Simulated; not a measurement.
**KCl (Fm-3m): Al_K, q = +2**

Wanted: the geometry of Al_K at charge +2 in KCl (Fm-3m), and the states that it brings. We take a cell of 64 host atoms with 1 K taken out and 1 Al put in.

Program: an electronic-structure code. Level of theory: plane-wave PAW DFT, PBE; relaxation and single points of a defect supercell at fixed charge in a uniform background. Results are calculated unless marked as measured.

### 1. Set-up

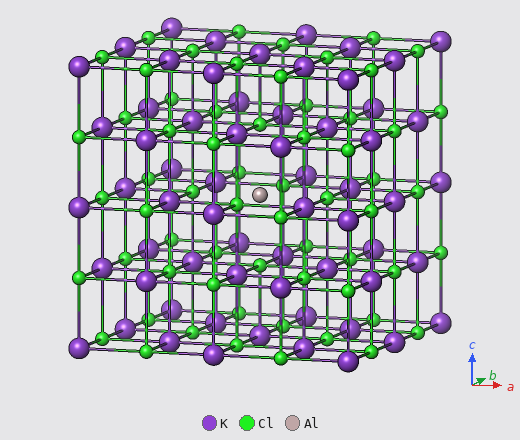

The cell as given, slightly off an axis (potassium purple, chlorine green, aluminium light grey). Some periodic images of atoms are drawn too.

The cell holds 64 atoms: 31 K, 32 Cl and 1 Al. Cell: a = 12.757 Å, b = 12.757 Å, c = 12.757 Å, α = 90.0°, β = 90.0°, γ = 90.0°. It derives from KCl (space group Fm-3m). Nearest the centre at fractional (0.500, 0.500, 0.500): Al57 at 0.00 Å, Cl63 at 3.19 Å, Cl62 at 3.19 Å, Cl61 at 3.19 Å, Cl31 at 3.19 Å, Cl46 at 3.19 Å, Cl53 at 3.19 Å, K58 at 4.51 Å. The cell carries charge +2.

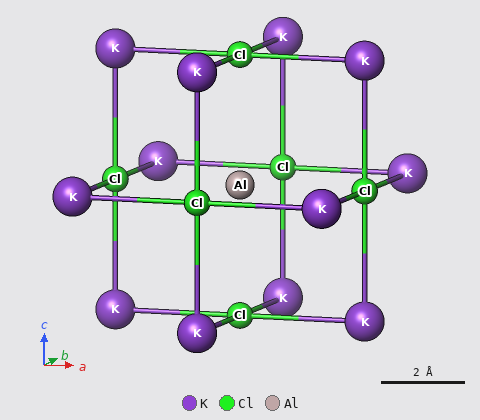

The atoms within 5 Å of the centre.

Coordinates:

```xyz
64
Lattice="12.7571 0.0000 0.0000 0.0000 12.7571 0.0000 0.0000 0.0000 12.7571" Properties=species:S:1:pos:R:3 pbc="T T T"
K     0.0000    0.0000    0.0000
K     0.0000    3.1893    3.1893
K     3.1893    0.0000    3.1893
K     3.1893    3.1893    0.0000
Cl    0.0000    0.0000    3.1893
Cl    0.0000    3.1893    0.0000
Cl    3.1893    0.0000    0.0000
Cl    3.1893    3.1893    3.1893
K     0.0000    0.0000    6.3786
K     0.0000    3.1893    9.5679
K     3.1893    0.0000    9.5679
K     3.1893    3.1893    6.3786
Cl    0.0000    0.0000    9.5679
Cl    0.0000    3.1893    6.3786
Cl    3.1893    0.0000    6.3786
Cl    3.1893    3.1893    9.5679
K     0.0000    6.3786    0.0000
K     0.0000    9.5679    3.1893
K     3.1893    6.3786    3.1893
K     3.1893    9.5679    0.0000
Cl    0.0000    6.3786    3.1893
Cl    0.0000    9.5679    0.0000
Cl    3.1893    6.3786    0.0000
Cl    3.1893    9.5679    3.1893
K     0.0000    6.3786    6.3786
K     0.0000    9.5679    9.5679
K     3.1893    6.3786    9.5679
K     3.1893    9.5679    6.3786
Cl    0.0000    6.3786    9.5679
Cl    0.0000    9.5679    6.3786
Cl    3.1893    6.3786    6.3786
Cl    3.1893    9.5679    9.5679
K     6.3786    0.0000    0.0000
K     6.3786    3.1893    3.1893
K     9.5679    0.0000    3.1893
K     9.5679    3.1893    0.0000
Cl    6.3786    0.0000    3.1893
Cl    6.3786    3.1893    0.0000
Cl    9.5679    0.0000    0.0000
Cl    9.5679    3.1893    3.1893
K     6.3786    0.0000    6.3786
K     6.3786    3.1893    9.5679
K     9.5679    0.0000    9.5679
K     9.5679    3.1893    6.3786
Cl    6.3786    0.0000    9.5679
Cl    6.3786    3.1893    6.3786
Cl    9.5679    0.0000    6.3786
Cl    9.5679    3.1893    9.5679
K     6.3786    6.3786    0.0000
K     6.3786    9.5679    3.1893
K     9.5679    6.3786    3.1893
K     9.5679    9.5679    0.0000
Cl    6.3786    6.3786    3.1893
Cl    6.3786    9.5679    0.0000
Cl    9.5679    6.3786    0.0000
Cl    9.5679    9.5679    3.1893
Al    6.3786    6.3786    6.3786
K     6.3786    9.5679    9.5679
K     9.5679    6.3786    9.5679
K     9.5679    9.5679    6.3786
Cl    6.3786    6.3786    9.5679
Cl    6.3786    9.5679    6.3786
Cl    9.5679    6.3786    6.3786
Cl    9.5679    9.5679    9.5679
```

The host's dielectric constants go in as inputs: 2.28 for the electrons alone, 5.57 with the ions, from a response run on this crystal (DFPT, PBE) at that run's own cell.

The cell's shortest repeat is 12.8 Å.

### 2. Relaxation, PBE

Random displacements of about 0.03 Å break the site symmetry at the start, so that the relaxation can reach a distorted minimum if there is one. Forces are taken at the zone centre alone. The cell holds 2 electrons fewer than the neutral one, with a uniform background that keeps it neutral on the whole.

File qp2.relax_smeared/input.yaml:

```yaml
crystal:
  lattice:
    - [6.37857113, 0.0, 0.0]
    - [0.0, 6.37857113, 0.0]
    - [0.0, 0.0, 6.37857113]
  atoms:
    - { symbol: K, position: [0.0, 0.0, 0.0] }
    - { symbol: K, position: [0.0, 0.5, 0.5] }
    - { symbol: K, position: [0.5, 0.0, 0.5] }
    - { symbol: K, position: [0.5, 0.5, 0.0] }
    - { symbol: Cl, position: [0.0, 0.0, 0.5] }
    - { symbol: Cl, position: [0.0, 0.5, 0.0] }
    - { symbol: Cl, position: [0.5, 0.0, 0.0] }
    - { symbol: Cl, position: [0.5, 0.5, 0.5] }
  supercell: [2, 2, 2]
  defects: [{ substitution: { at: 56, symbol: Al } }]
total_charge: 2
basis:
  ecutwfc: 420
  xc_grid: 2
hamiltonian:
  xc: pbe
  pseudopotentials: { kind: paw, paw: { folder: soft_1 } }
kpoints:
  mp_grid: { grid: [1, 1, 1] }
scf:
  occupations: { method: fermi_dirac, width: 0.01 }
  max_iter: 100
output:
  forces: true
  charged_corrections: { epsilon: 2.28, static_epsilon: 5.57 }
relax:
  f_tol: 0.008
  max_steps: 80
  random_displacement: { amplitude: 0.03, seed: 5 }
checkpoint:
  write: "../qp2.relax_smeared.run"
  compress: false
  write_wavefunctions: true
  write_every: 100000
```

The run is started by

```sh
dft run input.yaml --threads 4 --pin off --max-ram 7536MiB --backend cpu --events-out ev --progress --plain --runs-dir out
```

Numbers of over 12 decimals in the logs are rounded to 6 here.

The program printed:

```text
[... repeated set-up lines and file paths are left out, and long positions are rounded to six places ...]
Engine: dft, aarch64-unknown-linux-gnu
Pseudopotentials: kind: paw
Pseudopotential: K, paw, valence charge 9, recommended cutoff 420 eV (normal), soft_1/K.paw
Pseudopotential: Cl, paw, valence charge 7, recommended cutoff 420 eV (normal), soft_1/Cl.paw
Pseudopotential: Al, paw, valence charge 3, recommended cutoff 420 eV (normal), soft_1/Al.paw
Functional definition: PBE
  parameter kappa = 0.804
  parameter beta = 0.066725
  exchange = pbe_x(kappa = kappa, mu = beta*pi^2/3)
  correlation = pbe_c(beta = beta)
Crystal: 64 atoms, lattice volume = 2076.157 Å³
Basis set: ecut = 420 eV, 40651 PW (Γ), exchange–correlation on 180×180×180 points (8 copies of the dense FFT grid, shifted against one another)
Bands: 316, of which v1, the nominal top of the filled ones, is band 252 counted from 1 (251 counted from 0)
Symmetry: 1 space group operations
k-points: 1
Non-local potential: K, projectors of the file, l = 0: 3, l = 1: 2, l = 2: 2
Non-local potential: Cl, projectors of the file, l = 0: 2, l = 1: 2, l = 2: 1
Non-local potential: Al, projectors of the file, l = 0: 2, l = 1: 2, l = 2: 1
PAW form: soft (Blöchl's): semilocal exchange-correlation on the pseudo side does not see the compensation charge
PAW one-centre angular grid: K, 110 points (default); XC on 64 Gauss nodes
PAW one-centre angular grid: Cl, 110 points (default); XC on 64 Gauss nodes
PAW one-centre angular grid: Al, 110 points (default); XC on 64 Gauss nodes
Initial density: superposition of atomic densities (chi_scale 0.1, normalization cell, long waves kept (reshape's long-wave potential 0.21 eV rms))
Initial wavefunctions: pseudopotential atomic-orbital guess
Functional: x = pbe(κ = 0.804, μ = 0.219515), c = pbe(β = 0.066725)
SCF iter   1: F=—  HF=-82912.468849 eV  |F-HF|=—  |Δ(HF+E_count)|=         —  Δρ=4.63e-2  dr2=8.57e1  ethr=3.10e-3  ⟨swp⟩=7.0  Hψ=1322  notcnv=0  defer=15
preconditioner: auto → Resta (q_TF=auto, 2.155 Å⁻¹)  ε∞=2.5  [insulator: Δε(μ)=2.142 eV  Ē_g=14.086 eV  σ=0.010 eV  W_gap=1.00  n_scr=364 (ndim 8)  ℏωp=17.1 eV  f_vac=0.000  D(μ)=0.00/eV (n_scr^D=0)  ε∞_Penn≈2.5]
SCF iter   2: F=—  HF=-82881.173587 eV  |F-HF|=—  |Δ(HF+E_count)|=    3.13e1  Δρ=1.47e-2  dr2=1.13e1  ethr=3.10e-3  ⟨swp⟩=5.0  Hψ=692  notcnv=0  defer=59
SCF iter   3: F=—  HF=-82878.116887 eV  |F-HF|=—  |Δ(HF+E_count)|=    3.06e0  Δρ=9.60e-3  dr2=8.05e0  ethr=2.25e-3  ⟨swp⟩=3.0  Hψ=560  notcnv=0  defer=60
SCF iter   4: F=—  HF=-82877.584719 eV  |F-HF|=—  |Δ(HF+E_count)|=   5.32e-1  Δρ=5.45e-3  dr2=2.74e0  ethr=1.60e-3  ⟨swp⟩=3.0  Hψ=468  notcnv=0  defer=59
SCF iter   5: F=—  HF=-82877.493337 eV  |F-HF|=—  |Δ(HF+E_count)|=   9.14e-2  Δρ=4.15e-3  dr2=1.74e0  ethr=5.44e-4  ⟨swp⟩=3.0  Hψ=372  notcnv=0  defer=59
SCF iter   6: F=—  HF=-82877.481128 eV  |F-HF|=—  |Δ(HF+E_count)|=   1.22e-2  Δρ=4.98e-3  dr2=2.79e0  ethr=3.45e-4  ⟨swp⟩=3.0  Hψ=264  notcnv=0  defer=59
SCF iter   7: F=—  HF=-82877.457410 eV  |F-HF|=—  |Δ(HF+E_count)|=   2.37e-2  Δρ=4.70e-3  dr2=2.56e0  ethr=3.45e-4  ⟨swp⟩=1.0  Hψ=364  notcnv=0  defer=59
SCF iter   8: F=—  HF=-82877.395425 eV  |F-HF|=—  |Δ(HF+E_count)|=   6.20e-2  Δρ=1.37e-3  dr2=1.83e-1  ethr=3.45e-4  ⟨swp⟩=1.0  Hψ=257  notcnv=0  defer=59
SCF iter   9: F=—  HF=-82877.430743 eV  |F-HF|=—  |Δ(HF+E_count)|=   3.53e-2  Δρ=4.46e-3  dr2=2.48e0  ethr=3.64e-5  ⟨swp⟩=3.0  Hψ=262  notcnv=0  defer=59  recentre
SCF iter  10: F=—  HF=-82877.365175 eV  |F-HF|=—  |Δ(HF+E_count)|=   6.56e-2  Δρ=6.50e-4  dr2=3.86e-2  ethr=3.64e-5  ⟨swp⟩=2.0  Hψ=292  notcnv=0  defer=59
SCF iter  11: F=—  HF=-82877.361132 eV  |F-HF|=—  |Δ(HF+E_count)|=   4.04e-3  Δρ=3.98e-4  dr2=1.59e-2  ethr=7.66e-6  ⟨swp⟩=2.0  Hψ=365  notcnv=0  defer=59
SCF iter  12: F=—  HF=-82877.359885 eV  |F-HF|=—  |Δ(HF+E_count)|=   1.25e-3  Δρ=3.04e-4  dr2=1.19e-2  ethr=3.15e-6  ⟨swp⟩=2.0  Hψ=269  notcnv=0  defer=59
SCF iter  13: F=—  HF=-82877.359645 eV  |F-HF|=—  |Δ(HF+E_count)|=   2.41e-4  Δρ=1.33e-4  dr2=1.78e-3  ethr=2.36e-6  ⟨swp⟩=1.0  Hψ=257  notcnv=0  defer=59
SCF iter  14: F=—  HF=-82877.359602 eV  |F-HF|=—  |Δ(HF+E_count)|=   4.28e-5  Δρ=1.29e-4  dr2=2.11e-3  ethr=3.54e-7  ⟨swp⟩=2.0  Hψ=283  notcnv=0  defer=59
SCF iter  15: F=—  HF=-82877.359582 eV  |F-HF|=—  |Δ(HF+E_count)|=   1.93e-5  Δρ=5.56e-5  dr2=3.74e-4  ethr=3.54e-7  ⟨swp⟩=1.0  Hψ=257  notcnv=0  defer=59
SCF iter  16: F=—  HF=-82877.359905 eV  |F-HF|=—  |Δ(HF+E_count)|=   3.23e-4  Δρ=3.14e-5  dr2=1.29e-4  ethr=7.43e-8  ⟨swp⟩=2.0  Hψ=446  notcnv=0  defer=59
SCF iter  17: F=-82877.359905 eV  HF=-82877.359905 eV  |F-HF|=3.52e-7  |Δ(HF+E_count)|=   7.51e-9  Δρ=5.13e-6  dr2=1.13e-6  ethr=3.17e-10  ⟨swp⟩=3.0  Hψ=920  notcnv=0
SCF 1 converged in 17 iterations: F = -82877.359905 eV  dr2 = 1.13e-6
  greatest PAW one-centre occupation: 0.987 electrons in one spin orbital (limit 2), on the K atom at site 49 (counted from 0), in its partial waves of l = 0
relax step   1: F+E_penalty+E_count = -82877.35990484 eV  Δ(F+E_penalty+E_count) = +0.000e0 eV  max|allowed force component| = 1.001e0 eV/Å  Δτ_max = 0.0000 Å  (17 SCF iters, dr2 threshold 1.60e-6 eV, accepted)
[... the SCF cycles and remarks between the steps are left out from here to the last step ...]
relax step   2: F+E_penalty+E_count = -82878.83177429 eV  Δ(F+E_penalty+E_count) = -1.472e0 eV  max|allowed force component| = 1.405e0 eV/Å  Δτ_max = 0.1970 Å  (16 SCF iters, dr2 threshold 6.27e-5 eV, accepted)
relax step   3: F+E_penalty+E_count = -82880.68688054 eV  Δ(F+E_penalty+E_count) = -1.855e0 eV  max|allowed force component| = 1.545e0 eV/Å  Δτ_max = 0.1950 Å  (5 SCF iters, dr2 threshold 1.00e-4 eV, accepted)
relax step   4: F+E_penalty+E_count = -82882.33607375 eV  Δ(F+E_penalty+E_count) = -1.649e0 eV  max|allowed force component| = 1.131e0 eV/Å  Δτ_max = 0.1999 Å  (5 SCF iters, dr2 threshold 1.00e-4 eV, accepted)
relax step   5: F+E_penalty+E_count = -82883.17802003 eV  Δ(F+E_penalty+E_count) = -8.419e-1 eV  max|allowed force component| = 2.904e-1 eV/Å  Δτ_max = 0.1950 Å  (5 SCF iters, dr2 threshold 1.00e-4 eV, accepted)
relax step   6: F+E_penalty+E_count = -82883.21254479 eV  Δ(F+E_penalty+E_count) = -3.452e-2 eV  max|allowed force component| = 1.490e-1 eV/Å  Δτ_max = 0.0728 Å  (5 SCF iters, dr2 threshold 5.56e-6 eV, accepted)
relax step   7: F+E_penalty+E_count = -82883.21997424 eV  Δ(F+E_penalty+E_count) = -7.429e-3 eV  max|allowed force component| = 4.761e-3 eV/Å  Δτ_max = 0.0238 Å  (5 SCF iters, dr2 threshold 1.46e-6 eV, accepted)
iter 1 solved again at ethr=1.41e-10 eV; its pass at ethr=3.10e-3 eV (dr2=7.12e-7 eV) is discarded
SCF iter   1: F=—  HF=-82883.220018 eV  |F-HF|=—  |Δ(HF+E_count)|=         —  Δρ=7.03e-6  dr2=7.24e-7  ethr=1.41e-10  ⟨swp⟩=2.0  Hψ=1047  notcnv=0  defer=60
SCF iter   2: F=—  HF=-82883.219974 eV  |F-HF|=—  |Δ(HF+E_count)|=   4.41e-5  Δρ=4.25e-6  dr2=4.46e-7  ethr=1.41e-10  ⟨swp⟩=3.0  Hψ=608  notcnv=0  defer=60
SCF iter   3: F=—  HF=-82883.219974 eV  |F-HF|=—  |Δ(HF+E_count)|=   7.12e-8  Δρ=2.58e-6  dr2=1.60e-7  ethr=8.84e-11  ⟨swp⟩=2.0  Hψ=328  notcnv=0  defer=60
SCF iter   4: F=-82883.219974 eV  HF=-82883.219974 eV  |F-HF|=2.42e-9  |Δ(HF+E_count)|=   1.35e-7  Δρ=6.29e-7  dr2=1.12e-8  ethr=1.27e-11  ⟨swp⟩=3.0  Hψ=1123  notcnv=0
SCF 8 converged in 4 iterations: F = -82883.219974 eV  dr2 = 1.12e-8
relax step   8: F+E_penalty+E_count = -82883.21997431 eV  Δ(F+E_penalty+E_count) = -6.855e-8 eV  max|allowed force component| = 4.782e-3 eV/Å  Δτ_max = 0.0000 Å  (4 SCF iters, accepted)
NSCF: frozen V_eff on 1 k-points
the band table was solved once a step of the walk had ended and its energy, with any forces and stress, was formed, with the checks that follow a solve (1414 applications of the Hamiltonian). They found nothing against the state; [...]
SCF converged after 4 iterations
Free energy (F): -82883.219974 eV
Harris-Foulkes:  -82883.219974 eV  (|F-HF|=2.42e-9)
Internal energy: -82883.219974 eV  (E = F + TS)
E sigma→0 (E₀):  -82883.219974 eV
Fermi energy:    2.886792 eV
--- Per-component energies (eV) ---
  E_band       = -4278.941244
  E_kinetic    = 12813.469861
  E_local      = -26853.003892  (includes V_loc(G=0)·N_el)
  E_nonlocal   = 1396.293081
  E_hartree    = 9134.449146
  E_xc         = -7687.463627
  E_vxc        = -8899.167718  (∫ρ·V_xc dr)
  E_paw        = -45805.843118  (= ΣΔE_a)
  E_vpaw       = -1005.433341  (= ΣTr[D̂ρ^β])
  E_aug_tail   = 0.003263  (compensation charges beyond the density's cutoff)
  E_ewald      = -25881.124688
  E_smearing   = -0.000000  (= −TS)
  E_closure    = -0.000000  (closes the sum)
  E_deformation_potential = 18.902919  (in the stress; not in F)
  Σ components = -82883.219974   (vs F -82883.219974, Δ=0.00e0)
--- Forces (eV/Å), atoms counted from 1 ---
  atom   1  K      0.00008163    -0.00011800    -0.00012634
  atom   2  K      0.00018918     0.00113446     0.00088369
  [... 9 atoms left out ...]
  atom  12  K     -0.00478177    -0.00412291     0.00053719
  [... 18 atoms left out ...]
  atom  31  Cl     0.00143736    -0.00023108     0.00170215
  [... 2 atoms left out ...]
  atom  34  K     -0.00069953    -0.00346077    -0.00289074
  [... 7 atoms left out ...]
  atom  42  K      0.00005413    -0.00404319     0.00346365
  [... 3 atoms left out ...]
  atom  46  Cl    -0.00048853     0.00041115     0.00187217
  [... 6 atoms left out ...]
  atom  53  Cl    -0.00003345    -0.00061210    -0.00112796
  [... 3 atoms left out ...]
  atom  57  Al     0.00048727     0.00093462    -0.00244238
  [... 3 atoms left out ...]
  atom  61  Cl    -0.00075064     0.00050013    -0.00124220
  atom  62  Cl     0.00016550     0.00011115     0.00180114
  atom  63  Cl     0.00041246    -0.00031756     0.00214202
  [... 1 atom left out ...]
  max |Σ_I F_I| component: 1.54e-5 eV/Å
--- Charged-cell corrections in eV (Makov–Payne, q = +2.000 e, ε = 5.570) ---
  F (periodic)     = -82883.219974  (uncorrected; the corrections below are reported, never added to it)
  E_corr1          = +1.149948  (monopole, q²α_M/2εL)
  F Makov-Payne    = -82882.070027  (F + E_corr1; no measured alignment; for a localised charge, not one spread in a band: unchecked)
  no potential alignment in this run, which stands beside a crystal: run the host's input off dft write-host-input, and read the two finished runs by dft place-levels (neither reads a slab, a wire or a sheet, whose cell leaves a vacuum)
--- Band table (eV) ---
  k-point 0: bands = ["-27.1532", "-27.1528", "-27.1519", "-26.8085", [... 308 left out ...] "8.8873", "8.8875", "8.8877", "8.9771"]
--- Relaxed structure (8 steps of the walk, 8 accepted, 0 SCFs on fresh bases) ---
  F+E_penalty+E_count = -82883.21997431 eV   max|allowed force component| = 4.782e-3 eV/Å
  atoms:
    - { symbol: K, position: [7.909138475060185e-5, 6.453657237904468e-5, -0.000282] }
    - { symbol: K, position: [4.328127569139466e-5, 0.248275, 0.247952] }
    [... 9 atoms left out ...]
    - { symbol: K, position: [0.248164, 0.248044, 0.499687] }
    [... 18 atoms left out ...]
    - { symbol: Cl, position: [0.312908, 0.500044, 0.499537] }
    [... 2 atoms left out ...]
    - { symbol: K, position: [0.500070, 0.247889, 0.247791] }
    [... 7 atoms left out ...]
    - { symbol: K, position: [0.500034, 0.248100, 0.751798] }
    [... 3 atoms left out ...]
    - { symbol: Cl, position: [0.500135, 0.312858, 0.499490] }
    [... 6 atoms left out ...]
    - { symbol: Cl, position: [0.500111, 0.500093, 0.312287] }
    [... 3 atoms left out ...]
    - { symbol: Al, position: [0.500089, 0.500019, 0.499615] }
    [... 3 atoms left out ...]
    - { symbol: Cl, position: [0.500152, 0.499987, 0.686695] }
    - { symbol: Cl, position: [0.500107, 0.687254, 0.499570] }
    - { symbol: Cl, position: [0.687334, 0.500054, 0.499499] }
    [... 1 atom left out ...]
```

Wall time 2 min (4 threads of Arm Neoverse V1, shared host); peak memory 2.2 GiB; 7.6 min of CPU time.

Relaxation path:

| step | energy less that of the first step (eV) | largest force component (eV/Å) |
| --- | --- | --- |
| 1 | 0.0000 | 1.0012 |
| 2 | -1.4719 | 1.4047 |
| 3 | -3.3270 | 1.5454 |
| 4 | -4.9762 | 1.1314 |
| 5 | -5.8181 | 0.2904 |
| 6 | -5.8526 | 0.1490 |
| 7 | -5.8601 | 0.0048 |
| 8 | -5.8601 | 0.0048 |

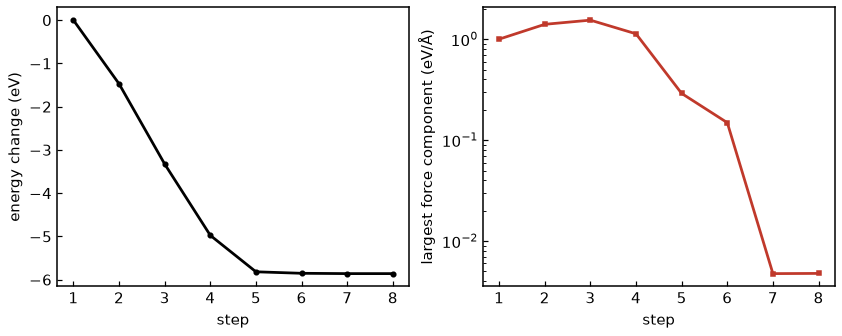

Energy and largest force along the relaxation.

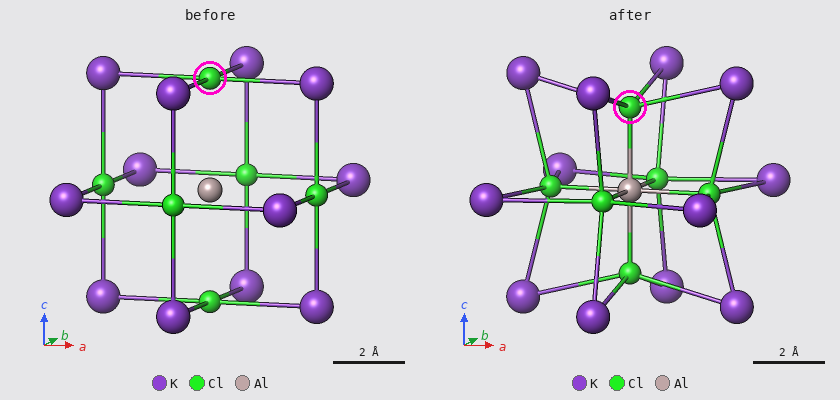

Before and after: the atoms that start within 5 Å of the centre. Cl61, which moves most, is ringed if it is among them.

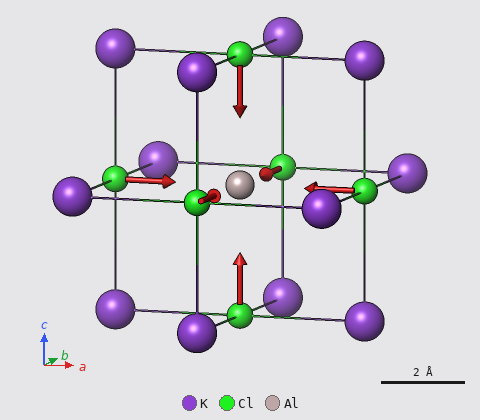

Displacements in the relaxation from the typed sites near the centre, exaggerated, the mean shift taken out; the longest in the cell stands for 0.80 Å.

The atoms that moved most (Å, from the sites as typed, ahead of the random displacement, the mean shift of all atoms taken out):

| atom | dx | dy | dz | length |
| --- | --- | --- | --- | --- |
| Cl61 | 0.001 | 0.000 | -0.805 | 0.805 |
| Cl46 | 0.001 | 0.802 | -0.003 | 0.802 |
| Cl31 | 0.801 | 0.000 | -0.003 | 0.801 |
| Cl62 | 0.000 | -0.801 | -0.002 | 0.801 |
| Cl63 | -0.801 | 0.000 | -0.003 | 0.801 |
| Cl53 | 0.000 | 0.001 | 0.798 | 0.798 |
| Cl15 | 0.090 | 0.000 | -0.001 | 0.090 |
| Cl37 | 0.000 | 0.001 | 0.090 | 0.090 |

The largest force component ends at 0.0048 eV/Å, within the tolerance of 0.008 eV/Å. The energy fell by 5.86 eV, counted from the randomly displaced start.

Neighbours of Al57 at the end:

| atom | distance (Å) |
| --- | --- |
| Cl61 | 2.387 |
| Cl46 | 2.388 |
| Cl31 | 2.388 |
| Cl62 | 2.389 |
| Cl63 | 2.389 |
| Cl53 | 2.390 |
| K12 | 4.546 |
| K19 | 4.546 |
| K34 | 4.546 |
| K44 | 4.546 |
| K28 | 4.546 |
| K51 | 4.546 |
| K60 | 4.546 |
| K50 | 4.547 |
| K27 | 4.547 |
| K59 | 4.547 |

(Part 1 of 2 ends here.)

[Logs are printed without paths, hosts, clocks, repeated set-up lines and the standing remarks that a program may print on its own settings, such as how far it seeks lower states.]

[Hosts, paths, dates, database ids (printed as entryN), source tags and the programs' standing remarks are cut or masked in the printed files.]

[A defect's name tells the site on which it was built; relaxed atoms can leave that site.]

[For some hosts the program warned that the k-mesh of the response run may be too coarse for force constants and the static dielectric constant; such warnings are not shown here.]
